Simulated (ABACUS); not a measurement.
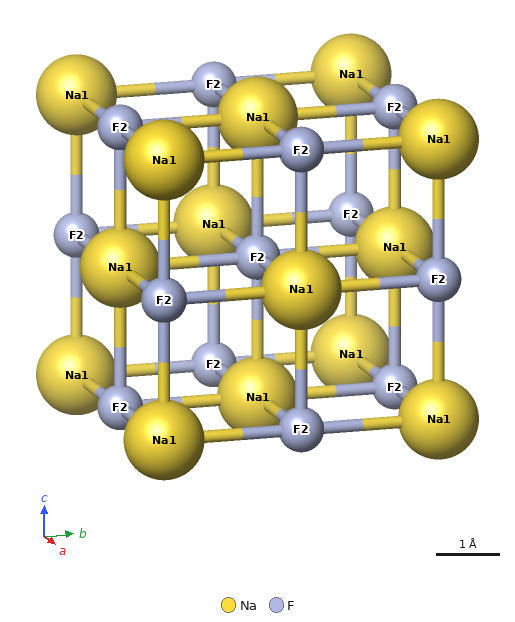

The structure as given in the input (ball-and-stick view of the cell 4 times as large as that of the calculation, set on its symmetry axes, seen slightly off an axis; atoms are numbered from 1 in the order of the input).

**Run report: NaF, band-structure run (part 1 of 2)**

NaF (2 atoms in the cell), computed with Kohn-Sham DFT of a periodic cell, r2SCAN, SG15 ONCV 1.2 PBE, no spin polarisation (ABACUS 3.10.1).

The structure derives from an entry of the Crystallography Open Database.

Input file
```
INPUT_PARAMETERS
suffix              NaF
calculation         scf
basis_type          pw
pseudo_dir          ./
latname             fcc
symmetry            1
dft_functional      MGGA_X_R2SCAN+MGGA_C_R2SCAN
ecutwfc             103
pseudo_rcut         10
nspin               1
nbands              18
ks_solver           dav
smearing_method     fd
smearing_sigma      0.00367493
scf_thr             1e-08
scf_nmax            100
mixing_type         broyden
mixing_beta         0.7
cal_force           1
cal_stress          1
mixing_tau          1
out_chg             1
kpar                4
```

File STRU
```
ATOMIC_SPECIES
Na 22.9898 Na_ONCV_PBE-1.2.upf
F 18.9984 F_ONCV_PBE-1.2.upf

LATTICE_CONSTANT
8.7683292183

ATOMIC_POSITIONS
Direct

Na
0.0
1
0.0000000000 0.0000000000 0.0000000000 1 1 1

F
0.0
1
0.5000000000 0.5000000000 0.5000000000 1 1 1
```

File KPT
```
K_POINTS
0
Gamma
6 6 6 0 0 0
```

Launch command:
```bash
OMP_NUM_THREADS=1 mpirun -np 4 abacus > log
```

The program's output
```
ABACUS v3.10.1

               Atomic-orbital Based Ab-initio Computation at UStc

 ------------------------------------------------------------------------------------

 READING GENERAL INFORMATION
                           global_out_dir = OUT.NaF/
                           global_in_card = INPUT
                               pseudo_dir = ./
                              orbital_dir =
                                    DSIZE = 4
                                    GSIZE = 1

 READING UNITCELL INFORMATION
                                    ntype = 2
                  lattice constant (Bohr) = 8.76833
              lattice constant (Angstrom) = 4.64

 READING ATOM TYPE 1
                               atom label = Na
                      L=0, number of zeta = 1
                      L=1, number of zeta = 1
                      L=2, number of zeta = 1
             number of atom for this type = 1

 READING ATOM TYPE 2
                               atom label = F
                      L=0, number of zeta = 1
                      L=1, number of zeta = 1
                      L=2, number of zeta = 1
             number of atom for this type = 1

                        TOTAL ATOM NUMBER = 2
DIRECT COORDINATES
    atom                   x                   y                   z     mag                  vx                  vy                  vz
taud_Na1            0.0000000000        0.0000000000        0.0000000000  0.0000        0.0000000000        0.0000000000        0.0000000000
taud_F1            0.5000000000        0.5000000000        0.5000000000  0.0000        0.0000000000        0.0000000000        0.0000000000

                          Volume (Bohr^3) = 168.535
                             Volume (A^3) = 24.9743

 Lattice vectors: (Cartesian coordinate: in unit of a_0)
                 -0.5                  +0                +0.5
                   +0                +0.5                +0.5
                 -0.5                +0.5                  +0
 Reciprocal vectors: (Cartesian coordinate: in unit of 2 pi/a_0)
                   -1                  -1                  +1
                   +1                  +1                  +1
                   -1                  +1                  -1
 The esolver type has been set to : ksdft_pw

                PAO radial cut off (Bohr) = 10

 Read in pseudopotential file is Na_ONCV_PBE-1.2.upf
                     pseudopotential type = NC
          exchange-correlation functional = PBE
                 nonlocal core correction = 0
                        valence electrons = 9
                                     lmax = 1
                           number of zeta = 0
                     number of projectors = 4
                           L of projector = 0
                           L of projector = 0
                           L of projector = 1
                           L of projector = 1
 XC functional updated to : MGGA_X_R2SCAN+MGGA_C_R2SCAN
          exchange-correlation functional = MGGA_X_R2SCAN+MGGA_C_R2SCAN
                PAO radial cut off (Bohr) = 10

 Read in pseudopotential file is F_ONCV_PBE-1.2.upf
                     pseudopotential type = NC
          exchange-correlation functional = PBE
                 nonlocal core correction = 0
                        valence electrons = 7
                                     lmax = 1
                           number of zeta = 0
                     number of projectors = 4
                           L of projector = 0
                           L of projector = 0
                           L of projector = 1
                           L of projector = 1
 XC functional updated to : MGGA_X_R2SCAN+MGGA_C_R2SCAN
          exchange-correlation functional = MGGA_X_R2SCAN+MGGA_C_R2SCAN
     initial pseudo atomic orbital number = 0

 SETUP THE ELECTRONS NUMBER
            electron number of element Na = 9
      total electron number of element Na = 9
             electron number of element F = 7
       total electron number of element F = 7
            AUTOSET number of electrons:  = 16
                           occupied bands = 8
                                   NBANDS = 18
                                   NLOCAL = 18

%%%%%%%%%%%%%%%%%%%%%%%%%%%%%%%%%%%%%%%%%%%%%%%%%%%%%%%%%%%%%%%%%%%%%%%%%%%%%%%%%%%%%%%%%%%%%%%%%%%%%%%%%%
 Warning: the number of valence electrons in pseudopotential > 1 for Na: [Ne] 3s1
 Pseudopotentials with additional electrons can yield (more) accurate outcomes, but may be less efficient.
 If you're confident that your chosen pseudopotential is appropriate, you can safely ignore this warning.
%%%%%%%%%%%%%%%%%%%%%%%%%%%%%%%%%%%%%%%%%%%%%%%%%%%%%%%%%%%%%%%%%%%%%%%%%%%%%%%%%%%%%%%%%%%%%%%%%%%%%%%%%%

 SETUP THE PLANE WAVE BASIS
 energy cutoff for charge/potential (unit:Ry) = 412
            fft grid for charge/potential = [ 45, 45, 45 ]
                        fft grid division = [ 1, 1, 1 ]
        big fft grid for charge/potential = [ 45, 45, 45 ]
                                     nbxx = 91125
                                     nrxx = 91125

 SETUP PLANE WAVES FOR CHARGE/POTENTIAL
                    number of plane waves = 23589
                         number of sticks = 1075

 PARALLEL PW FOR CHARGE/POTENTIAL
     PROC   COLUMNS(POT)             PW
        1           1075          23589
 --------------- sum -------------------
        1           1075          23589
                            number of |g| = 269
                                  max |g| = 800
                                  min |g| = 0

----------- Double Check Mixing Parameters Begin ------------
mixing_type: broyden
mixing_beta: 0.7
mixing_gg0: 1
mixing_gg0_min: 0.1
mixing_ndim: 8
----------- Double Check Mixing Parameters End ------------

 LATTICE VECTORS: (CARTESIAN COORDINATE: IN UNIT OF A0)
                 -0.5                  +0                +0.5
                   +0                +0.5                +0.5
                 -0.5                +0.5                  +0
                       right hand lattice = 1
                                   NORM_A = 0.707107
                                   NORM_B = 0.707107
                                   NORM_C = 0.707107
                           ALPHA (DEGREE) = 60
                           BETA  (DEGREE) = 60
                           GAMMA (DEGREE) = 60

 The lattice vectors have been changed (STRU_SIMPLE.cif)

(for optimal symmetric configuration:)
                             BRAVAIS TYPE = 3
                     BRAVAIS LATTICE NAME = 03. Cubic F (face-centered)
                                    ibrav = 3
                                    IBRAV = 3
                                  BRAVAIS = FACE CENTERED CUBIC
                       LATTICE CONSTANT A = 1
Original cell was already a primitive cell.
                        ROTATION MATRICES = 48
              PURE POINT GROUP OPERATIONS = 48
                   SPACE GROUP OPERATIONS = 48
                              POINT GROUP = O_h
               POINT GROUP IN SPACE GROUP = O_h

 SETUP K-POINTS
                                    nspin = 1
                   Input type of k points = Monkhorst-Pack(Gamma)
                                   nkstot = 216
                       right hand lattice = 1
(for reciprocal lattice: )
                             BRAVAIS TYPE = 2
                     BRAVAIS LATTICE NAME = 02. Cubic I (body-centered)
                                    ibrav = 2
                       right hand lattice = 1
(for k-lattice: )
                             BRAVAIS TYPE = 2
                     BRAVAIS LATTICE NAME = 02. Cubic I (body-centered)
                                    ibrav = 2
                       right hand lattice = 1
                        ROTATION MATRICES = 48
                               nkstot_ibz = 16
K-POINTS REDUCTION ACCORDING TO SYMMETRY
     IBZ    DIRECT_X    DIRECT_Y    DIRECT_Z  WEIGHT  ibz2bz
       1  0.00000000  0.00000000  0.00000000  0.0046       0
       2  0.16666667  0.16666667  0.16666667  0.0370       1
       3  0.33333333  0.33333333  0.33333333  0.0370       2
       4  0.50000000  0.50000000  0.50000000  0.0185       3
       5  0.16666667  0.16666667  0.00000000  0.0278       7
       6  0.33333333  0.33333333  0.16666667  0.1111       8
       7  0.50000000  0.50000000  0.33333333  0.1111       9
       8  0.50000000  0.33333333  0.33333333  0.1111      10
       9  0.33333333  0.16666667  0.16666667  0.0556      11
      10  0.33333333  0.33333333  0.00000000  0.0278      14
      11  0.50000000  0.50000000  0.16666667  0.1111      15
      12 -0.33333333  0.33333333  0.33333333  0.0556      16
      13  0.50000000  0.50000000  0.00000000  0.0139      21
      14  0.50000000  0.33333333  0.16666667  0.1111      51
      15  0.50000000  0.33333333 -0.33333333  0.1111      52
      16  0.50000000  0.33333333 -0.16666667  0.0556      58

                               nkstot now = 16
[... K-POINTS DIRECT COORDINATES: 16 rows ...]

           k-point number in this process = 4
       minimum distributed K point number = 4
[... stars of the k points ...]

[... K-POINTS CARTESIAN COORDINATES: 4 rows ...]

[... K-POINTS DIRECT COORDINATES: 4 rows ...]

 SETUP PLANE WAVES FOR WAVE FUNCTIONS
     energy cutoff for wavefunc (unit:Ry) = 103
              fft grid for wave functions = [ 45, 45, 45 ]
                    number of plane waves = 3527
                         number of sticks = 313

 PARALLEL PW FOR WAVE FUNCTIONS
     PROC   COLUMNS(POT)             PW
        1            313           3527
 --------------- sum -------------------
        1            313           3527

 SETUP NONLOCAL PSEUDOPOTENTIALS IN PLANE WAVE BASIS
 Na non-local projectors:
 projector 1 L=0
 projector 2 L=0
 projector 3 L=1
 projector 4 L=1
 F non-local projectors:
 projector 1 L=0
 projector 2 L=0
 projector 3 L=1
 projector 4 L=1
      TOTAL NUMBER OF NONLOCAL PROJECTORS = 16

 Init Non-Local PseudoPotential table :
 Init Non-Local-Pseudopotential done.

                                     npwx = 2975

 -------------------------------------------
 SELF-CONSISTENT
 -------------------------------------------
                                 init_chg = atomic

 PW ALGORITHM --------------- ION=   1  ELEC=   1--------------------------------

 Density error is 0.245384226442
                          Error Threshold = 0.01
----------------------------------------------------------
     Energy           Rydberg                 eV
----------------------------------------------------------
 E_KohnSham     -133.2570473722      -1813.0551429182
 E_Harris       -132.2736355259      -1799.6751383280
 E_Fermi        0.0387465942         0.5271744591
----------------------------------------------------------

 PW ALGORITHM --------------- ION=   1  ELEC=   2--------------------------------

 Density error is 0.0463547764876
                          Error Threshold = 0.00153365141526
----------------------------------------------------------
     Energy           Rydberg                 eV
----------------------------------------------------------
 E_KohnSham     -133.3519166898      -1814.3459062026
 E_Harris       -134.1016471416      -1824.5465123105
 E_Fermi        0.3535182086         4.8098619840
```
